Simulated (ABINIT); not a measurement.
**A GW chain in ABINIT: Bi2Se3 (Paraguanajuatite)**

How does a plane-wave GW calculation on Bi2Se3 (Paraguanajuatite) run from the first input to the gap?

Program: ABINIT 10.8.3. Level of theory: PBE and many-body steps on it, plane waves. Results are calculated unless marked as measured.

**The experiments to reproduce.**

- Gap 215 ± 10 meV: direct gap at Gamma, corrected for Burstein-Moss shift; infrared ellipsometry, critical point fit; 10 K; film on BaF2(111) (“Interband absorption edge in topological insulators Bi2(Te1-xSex)3”, 2017, arxiv:1711.08177).

- Gap 220 ± 5 meV: direct gap from earlier experiment; luminescence, transmission and magneto-transport; 10 K; bulk crystal (quoted in “Interband absorption edge in topological insulators Bi2(Te1-xSex)3”, 2017, arxiv:1711.08177).

- Gap 0.47 eV: direct optical gap from (ahv)^2 versus hv plot; optical absorption; film (n-type MBE film on sapphire, about 1e17 cm-3 electrons) on Al2O3 (001) (“Epitaxial Growth of Bi2Se3 Infrared Transparent Conductive Film and Heterojunction Diode by Molecular Beam Epitaxy”, 2022, pmc:8822219).

- Gap 0.35 eV: direct optical gap from Tauc plot; FTIR absorption; film on Al2O3 (001) (“Structural, Optical, Electrical, and Thermoelectric Properties of Bi2Se3 Films Deposited at a High Se/Bi Flow Rate”, 2023, pmc:10609111).

## Step 1: Starting point

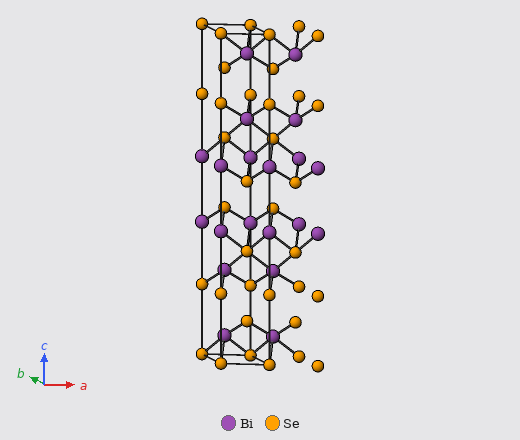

The cell as given, slightly off an axis (bismuth purple, selenium orange). 2×1×1 cells are drawn. This picture shows the conventional cell, with its axes. Bonds to atoms that aren't drawn are left out. Some periodic images of atoms are drawn too.

The cell and positions come from the Crystallography Open Database and are kept as given unless a step says otherwise. Spin-orbit coupling is left out unless a step names it.

## Step 2: Ground state

This step: ABINIT 10.8.3; DFT, PBE, plane waves, norm-conserving pseudopotentials.

The ground-state density comes first.

Input file run.abi:

```
acell 3*1.0 Angstrom
rprim 
  2.071500000006 1.195981082602 9.545333333304
  -2.071500000006 1.195981082602 9.545333333304
  0.000000000000 -2.391962165288 9.545333333293
ntypat 2
znucl 83 34
natom 5
typat 1 1 2 2 2
xred 
  0.400800000000 0.400800000000 0.400800000000
  0.599200000000 0.599200000000 0.599200000000
  -0.000000000000 0.000000000000 0.000000000000
  0.211700000000 0.211700000000 0.211700000000
  0.788300000000 0.788300000000 0.788300000000
pp_dirpath "pseudos"
pseudos "Bi.upf, Se.upf"
ecut 48
ngkpt 6 6 6
nshiftk 1
shiftk 0 0 0
kptopt 1
chksymbreak 0
nband 65
occopt 1
tolvrs 1e-10
nstep 60
prtwf 0
optforces 0
optstress 0
indata_prefix "in"
outdata_prefix "out"
tmpdata_prefix "tmp"
```

The run is started by

```sh
$ OMP_NUM_THREADS=1 mpirun -n 32 abinit run.abi > log
```

Numbers of over 12 decimals in the logs are rounded to 6 here.

Log:

```text
.Version 10.8.3 of ABINIT. v10.8.2 released Aug 2026.

 Symmetries : space group R-3 m (#166); Bravais hR (rhombohedral)
================================================================================
 Values of the parameters that define the memory need of the present run
     intxc =       0    ionmov =       0      iscf =       7    lmnmax =       7
     lnmax =       7     mgfft =     120  mpssoang =       4    mqgrid =    3001
     natom =       5  nloc_mem =       1    nspden =       1   nspinor =       1
    nsppol =       1      nsym =      12    n1xccc =    2501    ntypat =       2
    occopt =       1   xclevel =       2
-    mband =          65        mffmem =           1         mkmem =           1
       mpw =       15249          nfft =     1728000          nkpt =          32
================================================================================
  Rough estimation (10% accuracy) of disk space for files :
================================================================================

--------------------------------------------------------------------------------
------------- Echo of variables that govern the present computation ------------
--------------------------------------------------------------------------------
 -outvars: echo values of preprocessed input variables --------
            acell      1.8897261259E+00  1.8897261259E+00  1.8897261259E+00 Bohr

      chksymbreak           0
             ecut      4.80000000E+01 Hartree
-          fftalg         312

              ixc     -101130
              kpt      0.00000000E+00  0.00000000E+00  0.00000000E+00
                       1.66666667E-01  0.00000000E+00  0.00000000E+00
                       3.33333333E-01  0.00000000E+00  0.00000000E+00
                       5.00000000E-01  0.00000000E+00  0.00000000E+00
                       1.66666667E-01  1.66666667E-01  0.00000000E+00
                       3.33333333E-01  1.66666667E-01  0.00000000E+00
                       5.00000000E-01  1.66666667E-01  0.00000000E+00
                      -3.33333333E-01  1.66666667E-01  0.00000000E+00
                      -1.66666667E-01  1.66666667E-01  0.00000000E+00
   [... 21 further rows ...]
                      -3.33333333E-01  5.00000000E-01  3.33333333E-01
                       5.00000000E-01  5.00000000E-01  5.00000000E-01
         kptrlatt        6    0    0      0    6    0      0    0    6
          kptrlen      4.69748120E+01
P           mkmem           1
            natom           5
            nband          65
            ngfft         120     120     120
             nkpt          32
            nstep          60
             nsym          12
           ntypat           2
              occ      2.000000  2.000000  2.000000  2.000000  2.000000  2.000000
                       2.000000  2.000000  2.000000  2.000000  2.000000  2.000000
                       2.000000  2.000000  2.000000  2.000000  2.000000  2.000000
                       2.000000  2.000000  2.000000  2.000000  2.000000  2.000000
                       2.000000  2.000000  2.000000  2.000000  2.000000  2.000000
                       2.000000  2.000000  2.000000  2.000000  2.000000  2.000000
                       2.000000  2.000000  2.000000  2.000000  2.000000  2.000000
                       2.000000  2.000000  2.000000  2.000000  2.000000  2.000000
                       2.000000  2.000000  2.000000  2.000000  2.000000  2.000000
                       2.000000  2.000000  2.000000  2.000000  2.000000  0.000000
                       0.000000  0.000000  0.000000  0.000000  0.000000
        optforces           0
        optstress           0
            prtwf           0
            rprim      2.0715000000E+00  1.1959810826E+00  9.5453333333E+00
[...]
spgroup         166

           tolvrs      1.00000000E-10

             xred      4.0080000000E-01  4.0080000000E-01  4.0080000000E-01
[...]
znucl       83.00000   34.00000

================================================================================

 chkinp: Checking input parameters for consistency.

================================================================================
== DATASET  1 ==================================================================
-   mpi_nproc: 32, omp_nthreads: 1 (-1 if OMP is not activated)

--- !DatasetInfo
iteration_state: {dtset: 1, }
dimensions: {natom: 5, nkpt: 32, mband: 65, nsppol: 1, nspinor: 1, nspden: 1, mpw: 15249, }
cutoff_energies: {ecut:  48.0, pawecutdg:  -1.0, }
electrons: {nelect:   1.18000000E+02, charge:   0.00000000E+00, occopt:   1.00000000E+00, tsmear:   1.00000000E-02, }

 Real(R)+Recip(G) space primitive vectors, cartesian coordinates (Bohr,Bohr^-1):
 R(1)=  3.9145677  2.2600767 18.0380658  G(1)=  0.1277280  0.0737438  0.0184794
 R(2)= -3.9145677  2.2600767 18.0380658  G(2)= -0.1277280  0.0737438  0.0184794
 R(3)=  0.0000000 -4.5201534 18.0380658  G(3)=  0.0000000 -0.1474876  0.0184794
 Unit cell volume ucvol=  9.5752076E+02 bohr^3
 Angles (23,13,12)=  2.43042731E+01  2.43042731E+01  2.43042731E+01 degrees

 getcut: wavevector=  0.0000  0.0000  0.0000  ngfft= 120 120 120
         ecut(hartree)=     48.000   => boxcut(ratio)=   2.06933

--- Pseudopotential description ------------------------------------------------
- Bi Generated using ONCVPSP code by D. R. Hamann
[...]
3   14.958317
 pspatm: atomic psp has been read  and splines computed

- Se Generated using ONCVPSP code by D. R. Hamann
- 34.00000  24.00000  171031                  znucl, zion, pspdat
12 -101130 2 -1 1214                          pspcod,pspxc,lmax,lloc,mmax
     nproj     2     2     2     0
  pspatm : epsatm=   25.39064422
         --- l  ekb(1:nproj) -->
[...]
pspatm: atomic psp has been read  and splines computed

   1.56877153E+04                                ecore*ucvol(ha*bohr**3)
--------------------------------------------------------------------------------

_setup2: Arith. and geom. avg. npw (full set) are   15209.671   15209.663

================================================================================

--- !BeginCycle
iteration_state: {dtset: 1, }
solver: {iscf: 7, nstep: 60, nline: 4, wfoptalg: 0, }
tolerances: {tolvrs: 1.00E-10, }

     iter   Etot(hartree)      deltaE(h)  residm     vres2
 ETOT  1  -1471.3549663171    -1.471E+03 1.368E+00 5.606E+03
 ETOT  2  -1479.2174469056    -7.862E+00 6.067E-02 1.960E+04
 ETOT  3  -1479.3601690369    -1.427E-01 1.216E-02 3.864E+03
 ETOT  4  -1479.3829718947    -2.280E-02 2.061E-03 1.434E+03
 ETOT  5  -1479.3957590050    -1.279E-02 7.075E-04 6.134E+01
 ETOT  6  -1479.3963052070    -5.462E-04 3.815E-04 6.898E+00
 ETOT  7  -1479.3963811465    -7.594E-05 3.918E-04 2.986E-01
 ETOT  8  -1479.3963819360    -7.895E-07 6.338E-04 5.755E-02
 ETOT  9  -1479.3963821418    -2.058E-07 4.055E-04 1.200E-03
 ETOT 10  -1479.3963821472    -5.405E-09 2.203E-04 1.197E-04
 ETOT 11  -1479.3963821476    -4.420E-10 3.146E-04 1.235E-06
 ETOT 12  -1479.3963821477    -6.980E-11 1.556E-04 4.511E-07
 ETOT 13  -1479.3963821476     1.212E-10 1.454E-04 5.897E-08
 ETOT 14  -1479.3963821476    -4.775E-11 9.780E-05 1.455E-08
 ETOT 15  -1479.3963821477    -6.503E-11 5.065E-05 4.314E-10
 ETOT 16  -1479.3963821477    -5.002E-11 5.535E-05 5.816E-11

 At SCF step   16       vres2   =  5.82E-11 < tolvrs=  1.00E-10 =>converged.

--- !ResultsGS
iteration_state: {dtset: 1, }
comment   : Summary of ground state results
lattice_vectors:
- [  3.9145677,   2.2600767,  18.0380658, ]
- [ -3.9145677,   2.2600767,  18.0380658, ]
- [  0.0000000,  -4.5201534,  18.0380658, ]
lattice_lengths: [  18.59580,   18.59580,   18.59580, ]
lattice_angles: [ 24.304,  24.304,  24.304, ] # degrees, (23, 13, 12)
lattice_volume:   9.5752076E+02
convergence: {deltae: -5.002E-11, res2:  5.816E-11, residm:  5.535E-05, diffor:  0.000E+00, }
etotal    :  -1.47939638E+03
entropy   :   0.00000000E+00
fermie    :   2.52574331E-01
cartesian_stress_tensor: null
pressure_GPa: null
xred      :
- [  4.0080E-01,   4.0080E-01,   4.0080E-01, Bi]
- [  5.9920E-01,   5.9920E-01,   5.9920E-01, Bi]
- [  0.0000E+00,   0.0000E+00,   0.0000E+00, Se]
- [  2.1170E-01,   2.1170E-01,   2.1170E-01, Se]
- [  7.8830E-01,   7.8830E-01,   7.8830E-01, Se]
cartesian_forces: null
force_length_stats: {min: null, max: null, mean: null, }

 Integrated electronic density in atomic spheres:
 ------------------------------------------------
 Atom  Sphere_radius  Integrated_density
[...]
================================================================================

 ----iterations are completed or convergence reached----

 Mean square residual over all n,k,spin=   50.418E-09; max=  55.352E-06
 reduced coordinates (array xred) for    5 atoms
       0.400800000000      0.400800000000      0.400800000000
       0.599200000000      0.599200000000      0.599200000000
       0.000000000000      0.000000000000      0.000000000000
       0.211700000000      0.211700000000      0.211700000000
       0.788300000000      0.788300000000      0.788300000000
 rms dE/dt=  0.0000E+00; max dE/dt=  0.0000E+00; dE/dt below (all hartree)
    1       0.000000000000      0.000000000000      0.000000000000
    2       0.000000000000      0.000000000000      0.000000000000
    3       0.000000000000      0.000000000000      0.000000000000
    4       0.000000000000      0.000000000000      0.000000000000
    5       0.000000000000      0.000000000000      0.000000000000

 cartesian coordinates (angstrom) at end:
    1     -0.000000    -3.367e-11    11.477309
    2      0.000000    -5.033e-11    17.158691
    3      0.000000     0.000000     0.000000
    4      0.000000    -1.778e-11     6.062241
    5     -0.000000    -6.622e-11    22.573759
 length scales=  1.889726125908  1.889726125908  1.889726125908 bohr
              =  1.000000000000  1.000000000000  1.000000000000 angstroms
 prteigrs : about to open file out_EIG
 Fermi (or HOMO) energy (hartree) =   0.25257   Average Vxc (hartree)=  -0.36898
 Eigenvalues (hartree) for nkpt=  32  k points:
 kpt#   1, nband= 65, wtk=  0.00463, kpt=  0.0000  0.0000  0.0000 (reduced coord)
  -7.38322   -7.38322   -7.37742   -5.39817   -5.39817   -5.15889   -5.15889   -5.15889
  -5.15889   -5.15863   -5.15863   -5.15395   -5.15255   -5.15255   -3.12278   -3.12278
  -3.12278   -3.12278   -3.12272   -3.12272   -1.48998   -1.48998   -1.48998   -1.48998
  -1.48973   -1.48973   -1.48971   -1.48971   -1.48961   -1.48960   -1.48493   -1.48455
  -1.48455   -1.48321   -1.48321   -0.59753   -0.59753   -0.59747   -0.59747   -0.59712
  -0.59702   -0.59672   -0.59672   -0.59662   -0.59662   -0.27807   -0.25133   -0.21926
  -0.09762   -0.06954    0.17222    0.17502    0.18382    0.18382    0.18398    0.18398
   0.20819    0.20819    0.25257    0.26084    0.30400    0.30400    0.33102    0.35261
   0.35261
 prteigrs : prtvol=0 or 1, do not print more k-points.

--- !EnergyTerms
iteration_state     : {dtset: 1, }
comment             : Components of total free energy in Hartree
kinetic             :  5.68392900575637E+02
hartree             :  5.58828079073860E+02
xc                  : -1.58029559166666E+02
Ewald energy        : -6.78434022828757E+02
psp_core            :  1.63836816547173E+01
local_psp           : -1.55357464725673E+03
non_local_psp       : -2.32962814199808E+02
total_energy        : -1.47939638214774E+03
total_energy_eV     : -4.02564263655292E+04
band_energy         : -2.51737298088941E+02

== END DATASET(S) ==============================================================
================================================================================

 -outvars: echo values of variables after computation  --------
           etotal     -1.4793963821E+03
            nband          65
             nkpt          32
          spgroup         166
 [... the other variables as echoed above ...]

 Calculation completed.
```

It took 4.4 min on 32 MPI ranks of Arm Neoverse V2, shared host; peak memory 20 GiB.

Numbers from this step:

```
total energy               : -40256.4264 eV
gap                        : 0.2250 eV
k of the valence top       : 0, 0, 0
k of the conduction bottom : 0, 0, 0
least direct gap           : 0.2250 eV
```

The gap is direct, at Γ.

(Continued in part 2 of 3.)

[Paths, hosts, dates, memory and timing lines, banners, echoed tables and standing remarks are left out of the program output.]

[Logs are printed without paths, hosts, clocks, repeated set-up lines and the standing remarks that a program may print on its own settings, such as how far it seeks lower states.]

[Runs of the session that timed out or met a known fault of the program may be left out.]

[Hosts, paths, dates, database ids (printed as entryN), source tags and the programs' standing remarks are cut or masked in the printed files.]

[G0W0 gaps are taken among the corrected bands and points alone; a level outside them can change the order at an edge.]

[Where the unnamed code stands beside ABINIT at settings called matched, ABINIT's density can come from a denser mesh and the files from another edition; pairs whose starting gaps differed by over 0.03 eV were left out, so agreement reads better than it is.]
